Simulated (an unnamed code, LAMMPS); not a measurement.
# Glassy 68SiO2-15Al2O3-10K2O-8MnO (mol %) (129 atoms): cheaper and dearer calculations compared

Aim: see how far forces, energy, pressure and gap of glassy 68SiO2-15Al2O3-10K2O-8MnO (mol %) (129 atoms) move when the settings change, and what each change costs. A setting counts as converged where the r.m.s. difference of forces stays under 1 % of the r.m.s. force.

Calculated with the unnamed code; Kohn-Sham DFT, PBE, PAW (set soft_2), plane waves.

### Step 1. Set-up

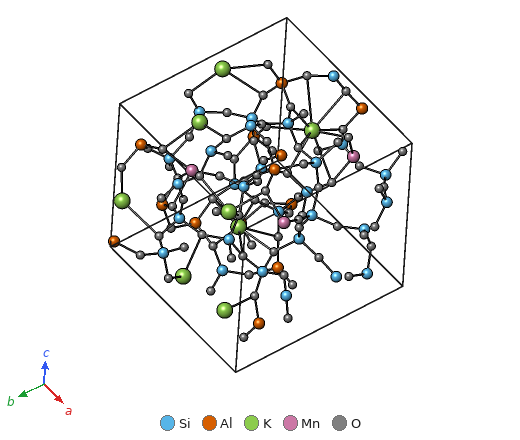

The starting structure, seen from a free direction (silicon blue, aluminium orange, potassium green, manganese pink, oxygen grey). Some periodic images of atoms are drawn too.

The cell holds 129 atoms: 27 Si, 12 Al, 8 K, 3 Mn and 79 O. Its edges and angles: a = 12.085 Å, b = 12.085 Å, c = 12.085 Å, α = 90.0°, β = 90.0°, γ = 90.0°. 129 atoms (27 Si, 12 Al, 8 K, 3 Mn, 79 O) placed at random at 2.54 g/cm³, melted at 4000 K for 10 ps at fixed volume with the Morse and Coulomb pair potential with partial charges (Pedone, Malavasi, Menziani, Cormack and Segre, J. Phys. Chem. B 110, 11780 (2006)). Quenched from 4000 K to 300 K at 50 K/ps and fixed volume, held 10 ps at zero pressure.

Before any run, some limits are plain. The quench rate of 50 K/ps is orders of magnitude faster than experiment, which tends to freeze in extra defects. The starting topology of bonds comes from the classical model, and needn't be the one that DFT or experiment would give. Without a Hubbard term or exact exchange, open shells on Mn are likely too delocalised. The Brillouin zone is sampled at Γ only, in a cell whose shortest periodic width is 12 Å.

### Step 2. The classical run that made the cell

A classical potential supplies the starting structure, since it reaches far longer times than DFT.

This step: classical MD, Morse and Coulomb pair potential with partial charges (Pedone, Malavasi, Menziani, Cormack and Segre, J. Phys. Chem. B 110, 11780 (2006)) (LAMMPS 22 Jul 2025 - Update 4).

The input, in.lmp:

```
# melt-quench of Si27Al12K8Mn3O79
units metal
atom_style charge
boundary p p p
region box block 0 12.2751 0 12.2751 0 12.2751
create_box 5 box
mass 1 28.0850   # Si
mass 2 26.9815   # Al
mass 3 39.0983   # K
mass 4 54.9380   # Mn
mass 5 15.9990   # O
create_atoms 1 random 27 254124 NULL overlap 1.5 maxtry 2000
create_atoms 2 random 12 254131 NULL overlap 1.5 maxtry 2000
create_atoms 3 random 8 254138 NULL overlap 1.5 maxtry 2000
create_atoms 4 random 3 254145 NULL overlap 1.5 maxtry 2000
create_atoms 5 random 79 254152 NULL overlap 1.5 maxtry 2000
pair_style hybrid/overlay pedone 5.5 coul/long 8.0
pair_coeff * * coul/long
pair_coeff 1 5 pedone 0.340554 2.006700 2.100000 1   # Si-O
pair_coeff 2 5 pedone 0.361581 1.900442 2.164818 0.9   # Al-O
pair_coeff 3 5 pedone 0.011612 2.062605 3.305308 5   # K-O
pair_coeff 4 5 pedone 0.029658 1.997543 2.852075 3   # Mn-O
pair_coeff 5 5 pedone 0.042395 1.379316 3.618701 22   # O-O
set type 1 charge 2.4
set type 2 charge 1.8
set type 3 charge 0.6
set type 4 charge 1.2
set type 5 charge -1.2
kspace_style pppm 1.0e-4
neigh_modify delay 0 every 1 check yes
thermo_style custom step time temp pe press density
thermo_modify norm yes
timestep 0.002
thermo 100
# [... 15 lines left out ...]
fix md all nvt temp 4000 300 0.2
run 37000 post no
unfix md
thermo 1666
fix md all npt temp 300 300 0.2 iso 0 0 2
run 5000 post no
unfix md
write_dump all custom glass.dump id type xs ys zs modify sort id
```

Run with:

```
> lmp -in in.lmp -log none -nocite
```

Numbers of over 12 decimals in the logs are rounded to 6 here.

Log:

```text
LAMMPS (22 Jul 2025 - Update 4)
Created orthogonal box = (0 0 0) to (12.2751 12.2751 12.2751)
Created 27 atoms
Created 12 atoms
Created 8 atoms
Created 3 atoms
Created 79 atoms
PPPM initialization ...
  G vector (1/distance) = 0.37134353
  grid = 12 12 12
  estimated relative force accuracy = 9.4834007e-05
   Step          Time           Temp          PotEng         Press         Density
         0   0              0              0.70127044     748367.87      2.53499
       100   0.2            0             -14.799025     -19107.609      2.53499
       103   0.206          0             -14.803908     -18513.091      2.53499
Loop for 103 steps with 129 atoms
Minimization stats:
  Stopping criterion = energy tolerance
  Energy initial, next-to-last, final =
      0.70127044346106  -14.8029544329433  -14.8039078461651
  Force two-norm initial, final = 392.36587 2.1823865
  Iterations, force evaluations = 103 123
   Step          Time           Temp          PotEng         Press         Density
         0   0              4000          -14.803908      19705.844      2.53499
       500   1              2077.3005     -14.572601      7349.5706      2.53499
      1000   2              2091.4598     -14.584917      23273.286      2.53499
Loop for 1000 steps with 129 atoms
   Step          Time           Temp          PotEng         Press         Density
      1000   2              2091.4598     -14.584917      23273.286      2.53499
      1666   3.332          4279.5061     -14.301218      57026.228      2.53499
      2499   4.998          4049.968      -14.309974      22211.204      2.53499
      3332   6.664          3884.0477     -14.224749      16676.45       2.53499
      4165   8.33           4452.3863     -14.298614      33336.849      2.53499
      4998   9.996          4582.2782     -14.273564      9692.0069      2.53499
[... 2 lines left out ...]
Loop for 5000 steps with 129 atoms
   Step          Time           Temp          PotEng         Press         Density
[... 12 lines left out ...]
Loop for 37000 steps with 129 atoms
   Step          Time           Temp          PotEng         Press         Density
[... 1 line left out ...]
     43316   86.632         307.04735     -14.952373     -6187.8485      2.6262186
     44982   89.964         324.95995     -14.951229      1084.2968      2.6521448
     46648   93.296         277.69462     -14.954317     -756.87873      2.6594652
     48000   96             292.39269     -14.949895      7106.5041      2.6566223
Loop for 5000 steps with 129 atoms
```

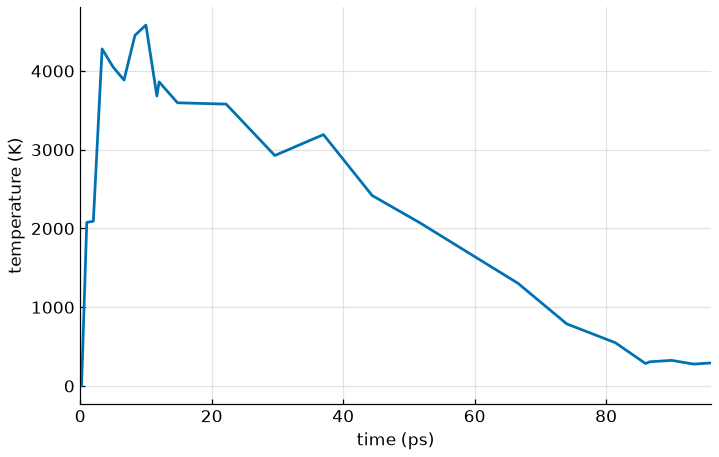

Temperature against time.

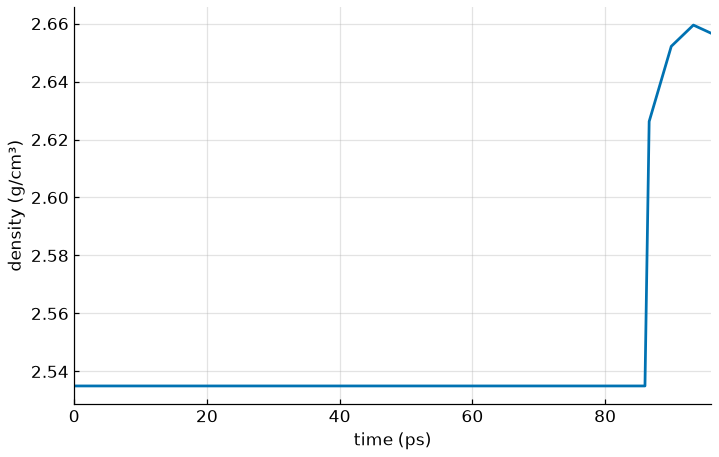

Density, plotted against time.

### Step 3. Plane-wave single point

This run is the reference for what follows, at a cutoff of 420 eV.

The input, input.yaml:

```yaml
crystal:
  lattice:
    - [12.08483, 0.0, 0.0]
    - [0.0, 12.08483, 0.0]
    - [0.0, 0.0, 12.08483]
  atoms:
    - { symbol: Si, position: [0.75956, 0.51936, 0.03643] }
    - { symbol: Si, position: [0.94442, 0.08548, 0.58992] }
    - { symbol: Si, position: [0.98318, 0.13654, 0.84613] }
    - { symbol: Si, position: [0.77853, 0.94009, 0.48199] }
    - { symbol: Si, position: [0.79947, 0.26541, 0.97681] }
    - { symbol: Si, position: [0.54558, 0.70549, 0.73954] }
    - { symbol: Si, position: [0.75555, 0.45875, 0.39266] }
    - { symbol: Si, position: [0.25874, 0.8838, 0.77208] }
    - { symbol: Si, position: [0.28575, 0.18488, 0.6246] }
    - { symbol: Si, position: [0.05726, 0.65393, 0.28164] }
    - { symbol: Si, position: [0.34111, 0.48028, 0.40828] }
    - { symbol: Si, position: [0.39867, 0.01614, 0.95059] }
    - { symbol: Si, position: [0.60427, 0.26449, 0.30808] }
    - { symbol: Si, position: [0.45275, 0.13459, 0.46597] }
    - { symbol: Si, position: [0.96931, 0.19981, 0.18195] }
    - { symbol: Si, position: [0.78995, 0.62327, 0.71283] }
    - { symbol: Si, position: [0.33646, 0.45325, 0.8645] }
    - { symbol: Si, position: [0.2089, 0.67549, 0.93037] }
    - { symbol: Si, position: [0.71152, 0.39281, 0.64183] }
    - { symbol: Si, position: [0.2412, 0.86896, 0.08985] }
    - { symbol: Si, position: [0.00254, 0.41706, 0.32058] }
    - { symbol: Si, position: [0.09629, 0.25864, 0.4844] }
    - { symbol: Si, position: [0.46122, 0.47808, 0.63799] }
    - { symbol: Si, position: [0.26305, 0.80159, 0.31076] }
    - { symbol: Si, position: [0.44292, 0.63479, 0.22048] }
    - { symbol: Si, position: [0.77523, 0.07417, 0.2461] }
    - { symbol: Si, position: [0.71243, 0.63648, 0.23339] }
    - { symbol: Al, position: [0.03468, 0.87978, 0.67229] }
    - { symbol: Al, position: [0.51382, 0.58161, 0.96811] }
    - { symbol: Al, position: [0.67181, 0.05211, 0.9862] }
    - { symbol: Al, position: [0.9001, 0.79214, 0.12973] }
    - { symbol: Al, position: [0.24601, 0.20848, 0.88344] }
    [... 91 atom lines left out ...]
    - { symbol: O, position: [0.26331, 0.56913, 0.46645] }
    - { symbol: O, position: [0.8352, 0.6547, 0.59495] }
    - { symbol: O, position: [0.0605, 0.3749, 0.43289] }
    - { symbol: O, position: [0.23011, 0.89338, 0.21345] }
    - { symbol: O, position: [0.70381, 0.18324, 0.2702] }
    - { symbol: O, position: [0.24847, 0.06167, 0.58365] }
magnetization:
  spin_polarized: true
kpoints:
  mp_grid: { grid: [1, 1, 1] }
hamiltonian:
  xc: pbe
scf:
  occupations: { method: fermi_dirac, width: 0.05 }
output:
  forces: true
  stress: true
  populations: true
  dos:
    method: { smearing: { sigma: 0.1 } }
    de: 0.1
    projected: { site_lists: { Al: [Al], K: [K], Mn: [Mn], O: [O], Si: [Si] } }
  eigenvalues: true
  write_density: true
  write_potential: true
  volumetric_format: npy
  elf: true
```

Run with:

```
> dft run input.yaml --threads 4 --pin off --max-ram 8192MiB --backend cpu --events-out ev --progress --plain --runs-dir out
```

Log:

```text
Engine: dft, aarch64-unknown-linux-gnu
Pseudopotentials: kind: paw
Pseudopotential: Si, paw, valence charge 4, recommended cutoff 420 eV (normal), Si.paw
Pseudopotential: Al, paw, valence charge 3, recommended cutoff 420 eV (normal), Al.paw
Pseudopotential: K, paw, valence charge 9, recommended cutoff 420 eV (normal), K.paw
Pseudopotential: Mn, paw, valence charge 15, recommended cutoff 420 eV (normal), Mn.paw
Pseudopotential: O, paw, valence charge 6, recommended cutoff 420 eV (normal), O.paw
Functional definition: PBE
  parameter kappa = 0.804
  parameter beta = 0.066725
  exchange = pbe_x(kappa = kappa, mu = beta*pi^2/3)
  correlation = pbe_c(beta = beta)
Crystal: 129 atoms, lattice volume = 1764.906 Å³
Basis set: ecut = 420 eV, 34457 PW (Γ), exchange–correlation on 162×162×162 points (8 copies of the dense FFT grid, shifted against one another)
Bands: 504, of which v1, the nominal top of the filled ones, is band 368 counted from 1 (367 counted from 0)
Symmetry: 1 space group operations
Space group: P1 (ITA 1), of the structure as read, at distance tolerance 1.2e-4 Å
Magnetic group: BNS 1.1 (UNI 1), of the structure as read, at distance tolerance 1.2e-4 Å
k-points: 1
Non-local potential: Si, projectors of the file, l = 0: 2, l = 1: 2, l = 2: 2
Non-local potential: Al, projectors of the file, l = 0: 2, l = 1: 2, l = 2: 1
Non-local potential: K, projectors of the file, l = 0: 3, l = 1: 2, l = 2: 2
Non-local potential: Mn, projectors of the file, l = 0: 3, l = 1: 2, l = 2: 3, l = 3: 1
Non-local potential: O, projectors of the file, l = 0: 2, l = 1: 2, l = 2: 1
PAW form: soft (Blöchl's): semilocal exchange-correlation on the pseudo side does not see the compensation charge
PAW one-centre angular grid: Si, 110 points (default); XC on 64 Gauss nodes
PAW one-centre angular grid: Al, 110 points (default); XC on 64 Gauss nodes
PAW one-centre angular grid: K, 110 points (default); XC on 64 Gauss nodes
PAW one-centre angular grid: Mn, 590 points (default); XC on 64 Gauss nodes
PAW one-centre angular grid: O, 110 points (default); XC on 64 Gauss nodes
Initial density: superposition of atomic densities (chi_scale 0.1, normalization cell, long waves kept (reshape's long-wave potential 0.80 eV rms))
Starting moments: Σ|m| = 15 μB on 3 of 129 sites
Initial wavefunctions: pseudopotential atomic-orbital guess
Functional: x = pbe(κ = 0.804, μ = 0.219515), c = pbe(β = 0.066725)
SCF iter   1: F=—  HF=-92738.148424 eV  |F-HF|=—  |Δ(HF+E_count)|=         —  Δρ=1.81e-1 (↑1.81e-1 ↓6.03e-2)  dr2=1.42e3  dr2_m=8.42e1  M=-0.064 μB ∫|m|=1.330 μB  β_m=0.30  ethr=3.10e-3  ⟨swp⟩=6.0  Hψ=4567  notcnv=0  defer=228
preconditioner: auto → Kerker (q_TF=auto, 2.358 Å⁻¹)  [metal: Δε(μ)=0.044 eV  Ē_g=15.665 eV  σ=0.050 eV  W_gap=0.22  n_scr=388 (ndim 8)  ℏωp=23.3 eV  f_vac=0.037  D(μ)=46.39/eV (n_scr^D=304)]
spin=Collinear: Kerker preconditioning applied to the charge; magnetization (m = ρ↑ − ρ↓) channel mixes plain (no charge-response kernel on spin).
SCF iter   2: F=—  HF=-92619.397599 eV  |F-HF|=—  |Δ(HF+E_count)|=    1.19e2  Δρ=5.12e-2 (↑4.96e-2 ↓5.12e-2)  dr2=1.67e2  dr2_m=1.33e0  M=-12.943 μB ∫|m|=13.233 μB  β_m=1.00  ethr=3.10e-3  ⟨swp⟩=10.0  Hψ=3333  notcnv=0  defer=246
spin-set hold released at iteration 2 (site moments show no strong build): the magnetisation degrees of freedom join the quasi-Newton model from the next iteration; the mixer history was kept
SCF iter   3: F=—  HF=-92592.899959 eV  |F-HF|=—  |Δ(HF+E_count)|=    2.65e1  Δρ=3.19e-2 (↑3.19e-2 ↓2.64e-2)  dr2=6.17e1  dr2_m=2.74e0  M=-15.000 μB ∫|m|=15.037 μB  β_m=0.30  ethr=3.10e-3  ⟨swp⟩=4.0  Hψ=1954  notcnv=0  defer=249
[...]
SCF iter  17: F=—  HF=-92575.451200 eV  |F-HF|=—  |Δ(HF+E_count)|=   3.57e-3  Δρ=1.12e-5 (↑1.01e-5 ↓1.12e-5)  dr2=6.85e-6  dr2_m=1.63e-7  M=-15.000 μB ∫|m|=15.074 μB  β_m=0.66  ethr=2.35e-9  ⟨swp⟩=2.0  Hψ=1614  notcnv=0  defer=252
SCF iter  18: F=—  HF=-92575.451202 eV  |F-HF|=—  |Δ(HF+E_count)|=   1.86e-6  Δρ=4.75e-6 (↑4.16e-6 ↓4.75e-6)  dr2=1.29e-6  dr2_m=2.09e-8  M=-15.000 μB ∫|m|=15.074 μB  β_m=0.80  ethr=9.32e-10  ⟨swp⟩=2.0  Hψ=1487  notcnv=0  defer=252
SCF iter  19: F=—  HF=-92575.451202 eV  |F-HF|=—  |Δ(HF+E_count)|=   6.93e-7  Δρ=3.15e-6 (↑2.97e-6 ↓3.15e-6)  dr2=5.63e-7  dr2_m=8.87e-9  M=-15.000 μB ∫|m|=15.074 μB  β_m=0.69  ethr=1.75e-10  ⟨swp⟩=2.0  Hψ=1491  notcnv=0  defer=252
SCF iter  20: F=—  HF=-92575.451202 eV  |F-HF|=—  |Δ(HF+E_count)|=   3.62e-8  Δρ=1.42e-6 (↑1.32e-6 ↓1.42e-6)  dr2=1.18e-7  dr2_m=1.55e-9  M=-15.000 μB ∫|m|=15.074 μB  β_m=0.64  ethr=7.66e-11  ⟨swp⟩=2.0  Hψ=1491  notcnv=0  defer=252
SCF iter  21: F=-92575.451202 eV  HF=-92575.451202 eV  |F-HF|=2.56e-9  |Δ(HF+E_count)|=   2.34e-9  Δρ=4.57e-7 (↑3.98e-7 ↓4.57e-7)  dr2=1.34e-8  dr2_m=2.94e-10  M=-15.000 μB ∫|m|=15.074 μB  ethr=1.36e-11  ⟨swp⟩=23.5  Hψ=8834  notcnv=0
SCF 1 converged in 21 iterations: F = -92575.451202 eV  dr2 = 1.34e-8
[...]
SCF converged after 21 iterations
Magnetization: -15.0000 μB (360.0000 up, 375.0000 down)
Absolute magnetization: 15.0757 μB (∫|ρ↑−ρ↓|, with the PAW one-centre terms)
Spin contamination: 0.0250 ħ² per cell (⟨S²⟩ above its minimum at these occupations)
Per-site moments (μB) at R_I (Å): [(-2.630987891482028e-6, 0.632618), (5.065119073616475e-5, 0.651441), (1.3879070953051323e-5, 0.635519), (-0.00018126, 0.642842), (-0.000309148, 0.637422), [...]
Free energy (F): -92575.451202 eV
Harris-Foulkes:  -92575.451202 eV  (|F-HF|=2.56e-9)
Internal energy: -92575.451202 eV  (E = F + TS)
E sigma→0 (E₀):  -92575.451202 eV
Entropy (-TS):   -0.000000 eV (-0.000 meV/atom)
Fermi energy:    5.647947 eV
--- Per-component energies (eV) ---
  E_band       = -4130.147894
  E_kinetic    = 18606.828669
  E_local      = -53233.666831  (includes V_loc(G=0)·N_el)
  E_nonlocal   = 5451.686564
  E_hartree    = 20071.381863
  E_xc         = -9293.450583
  E_vxc        = -10901.394038  (∫ρ·V_xc dr)
  E_paw        = -42209.402754  (= ΣΔE_a)
  E_vpaw       = -4196.567792  (= ΣTr[D̂ρ^β])
  E_aug_tail   = 0.202460  (compensation charges beyond the density's cutoff)
  E_ewald      = -31969.030591
  E_smearing   = -0.000000  (= −TS)
  E_closure    = -0.000000  (closes the sum)
  Σ components = -92575.451202   (vs F -92575.451202, Δ=0.00e0)
--- Forces (eV/Å), atoms counted from 1 ---
  atom   1  Si    -1.54641462    -0.98164132    -2.12111096
  atom   2  Si     2.26396868    -0.62485613     0.39606016
  atom   3  Si    -1.40594649    -0.66898178     0.79136565
  atom   4  Si    -0.89654986     1.19281846    -2.18106099
  atom   5  Si     4.02212574     0.29704104     2.75749758
  atom   6  Si     0.00614584    -2.26768393     1.29414063
  atom   7  Si    -2.14511584    -0.32247924    -1.40907828
  atom   8  Si     0.85773539    -2.81710182     1.68229517
  atom   9  Si    -1.90442091    -2.14939391    -0.80400875
  atom  10  Si    -4.87210107     1.56616905     0.69452260
  atom  11  Si     0.57085110     1.53398163     1.14928284
  atom  12  Si    -1.78010731    -3.46762074     0.55771300
  atom  13  Si    -0.63974096    -2.21087441    -2.44176506
  atom  14  Si    -4.23106625    -1.00567016     1.17914871
[...]
atom 128  O     -0.52161507     0.67063223     0.24648737
  atom 129  O     -0.78391598     1.00210525     0.33179900
  max |Σ_I F_I| component: 1.55e-4 eV/Å
--- Stress (GPa, compression-positive) ---
        8.754802      -0.911357      -0.667675
       -0.911359       7.189500       0.947694
       -0.667682       0.947701       6.124799
  P = ⅓ Tr σ = 7.3564 GPa (73.564 kbar)
--- Band table (eV) ---
  k-point 0 ↑: bands = ["-71.8678", "-71.3315", "-71.2182", "-40.8780", [... 488 levels ...], "13.9251", "13.9477", "13.9806", "14.0021", "14.0505", "14.0642", "14.0792", "14.1192", "14.1680", "14.1982", "14.2216", "14.2464"]
  k-point 0 ↓: bands = ["-76.7581", "-76.1475", "-76.0843", "-45.6619", [... 488 levels ...], "13.8745", "13.9123", "13.9358", "13.9622", "13.9986", "14.0277", "14.0410", "14.0963", "14.1281", "14.1421", "14.1545", "14.1764"]
--- Löwdin populations: 129 sites ---
  site symbol       q [e]    m [muB]
     0     Si      2.2216     0.0000
     1     Si      2.2390     0.0002
     2     Si      2.2379    -0.0002
[...]
128      O      6.8514    -0.0009
  spilling = 0.010797 (of n_electrons = 735.000000)
```

It took 8.8 min on 4 threads of Arm Neoverse N1, shared host; peak memory 4.4 GiB; 19 min of CPU time.

The program notes that the stability of the SCF solution was not settled.

Numbers from this run:

| Item | Value |
| --- | --- |
| free energy | -92575.4512 eV |
| free energy per atom | -717.6392 eV/atom |
| SCF cycles | 21 |
| pressure | 7.356 GPa |
| r.m.s. force component | 1.455 eV/Å |
| longest force | 5.847 eV/Å |
| Fermi energy | 5.648 eV |
| gap (highest filled to lowest empty level) | 1.784 eV |
| total moment | -15 μB |
| absolute moment | 15.08 μB |
| spilling of the projection | 0.0108 |

The r.m.s. force component of 1.5 eV/Å and the pressure of 7.4 GPa set the scale for the differences below.

(Part 1 of 3 ends here.)

[Logs are printed without paths, hosts, clocks, repeated set-up lines and the standing remarks that a program may print on its own settings, such as how far it seeks lower states.]

[Hosts, paths, dates, database ids (printed as entryN), source tags and the programs' standing remarks are cut or masked in the printed files.]
